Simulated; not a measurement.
Input

```
crystal:
  lattice:
    - [4.0626003671, 0.0, 0.0]
    - [-2.0313001835, 10.5549453699, 0.0]
    - [0.0, 0.0, 16.4908557247]
  atoms:
    - { symbol: As, position: [0.6666666667, 0.3333333333, 0.0303198335] }
    - { symbol: As, position: [1.0, 1.0, 0.0303198335] }
    - { symbol: As, position: [0.3333333333, 0.6666666667, 0.0303198335] }
    - { symbol: Ga, position: [0.4444444444, 0.8888888889, 0.0806067829] }
    - { symbol: Ga, position: [0.7777777778, 0.5555555556, 0.0806067829] }
    - { symbol: Ga, position: [0.1111111111, 0.2222222222, 0.0806067829] }
    - { symbol: As, position: [0.7777777778, 0.5555555556, 0.2314676311] }
    - { symbol: As, position: [1.1111111111, 1.2222222222, 0.2314676311] }
    - { symbol: As, position: [0.4444444444, 0.8888888889, 0.2314676311] }
    - { symbol: Ga, position: [0.5555555556, 1.1111111111, 0.2817545805] }
    - { symbol: Ga, position: [0.8888888889, 0.7777777778, 0.2817545805] }
    - { symbol: Ga, position: [0.2222222222, 0.4444444444, 0.2817545805] }
    - { symbol: As, position: [0.8888888889, 0.7777777778, 0.4326154287] }
    - { symbol: As, position: [1.2222222222, 1.4444444444, 0.4326154287] }
    - { symbol: As, position: [0.5555555556, 1.1111111111, 0.4326154287] }
    - { symbol: Ga, position: [0.6666666667, 1.3333333333, 0.4829023781] }
    - { symbol: Ga, position: [1.0, 1.0, 0.4829023781] }
    - { symbol: Ga, position: [0.3333333333, 0.6666666667, 0.4829023781] }
    - { symbol: Au, position: [0.8333333333, 1.1666666667, 0.6302567689] }
    - { symbol: Au, position: [0.6333333333, 0.7666666667, 0.6302567689] }
    - { symbol: Au, position: [1.2333333333, 0.9666666667, 0.6302567689] }
    - { symbol: Au, position: [0.4333333333, 0.3666666667, 0.6302567689] }
    - { symbol: Au, position: [1.0333333333, 0.5666666667, 0.6302567689] }
    - { symbol: Au, position: [0.3353888469, 1.1670495144, 0.7575207008] }
    - { symbol: Au, position: [0.1353888469, 0.7670495144, 0.7575207008] }
    - { symbol: Au, position: [0.735388847, 0.9670495144, 0.7575207008] }
    - { symbol: Au, position: [-0.0646111531, 0.3670495144, 0.7575207008] }
    - { symbol: Au, position: [0.535388847, 0.5670495144, 0.7575207008] }
    - { symbol: Au, position: [-0.1625556394, 1.1674323621, 0.8847846327] }
    - { symbol: Au, position: [-0.3625556394, 0.7674323621, 0.8847846327] }
    - { symbol: Au, position: [0.2374443606, 0.9674323621, 0.8847846327] }
    - { symbol: Au, position: [-0.5625556394, 0.3674323621, 0.8847846327] }
    - { symbol: Au, position: [0.0374443606, 0.5674323621, 0.8847846327] }
basis:
  ecutwfc: 420
kpoints:
  mp_grid: { grid: [9, 4, 2] }
hamiltonian:
  xc: pbe
scf:
  occupations: { method: gaussian, width: 0.1 }
output:
  forces: true
  stress: true
  eigenvalues: true
  populations: true
  write_density: true
  write_potential: true
  elf: true
  volumetric_format: npy
relax:
  adjacent_minimum: "off"
  f_tol: 0.02
  max_steps: 70
  cell: { fix: [a, b, gamma, alpha, beta], stress_tol: 0.15 }
```

Command:

```sh
dft run input.yaml --threads 8 --pin off --max-ram 20480MiB --backend cpu --events-out ev --progress --plain --runs-dir out
```

The fields are those of the run's last geometry, not of the input's.

Computed without spin polarisation.

All numbers below come from DFT PBE, scalar-relativistic, plane waves, PAW.

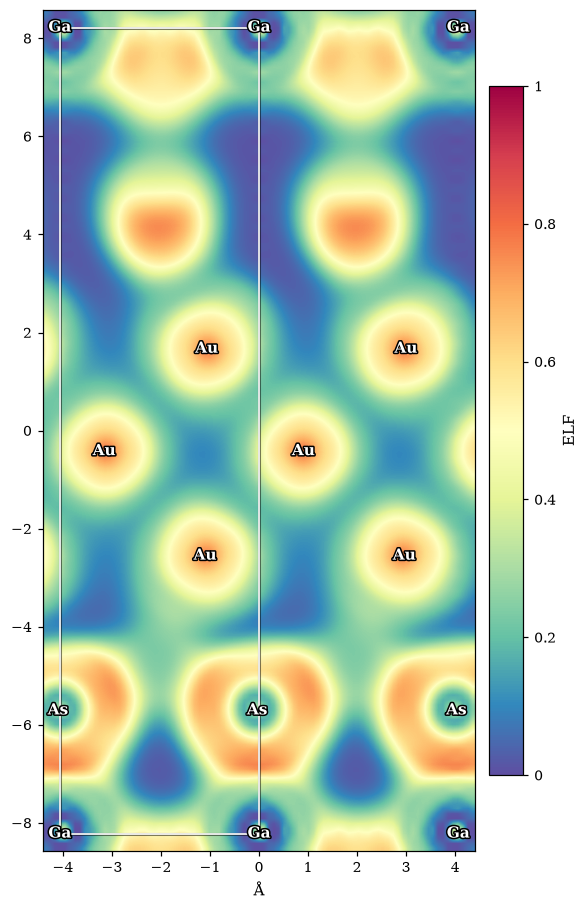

Ga$_{3}$As$_{3}$Au$_{5}$ (interface cell). Electron localisation function on the (010) plane of the calculation cell.

Question: What do the fields say about this system?

Answer:
- The plane passes through Ga, As and Au nuclei.
- Ga–As (2.51 Å): the ELF peaks at about 0.75 between the atoms.
- The features right at Au lie inside the PAW spheres, where the map follows smoothed inner orbitals and isn't to be read closely.

Run time: a run of the PBE cell relaxation behind this (33 atoms in its input) took 26 min of wall time on 8 threads of Arm Neoverse V1, with a peak memory of 11 GiB. The host was shared with other jobs. The program was a development build.
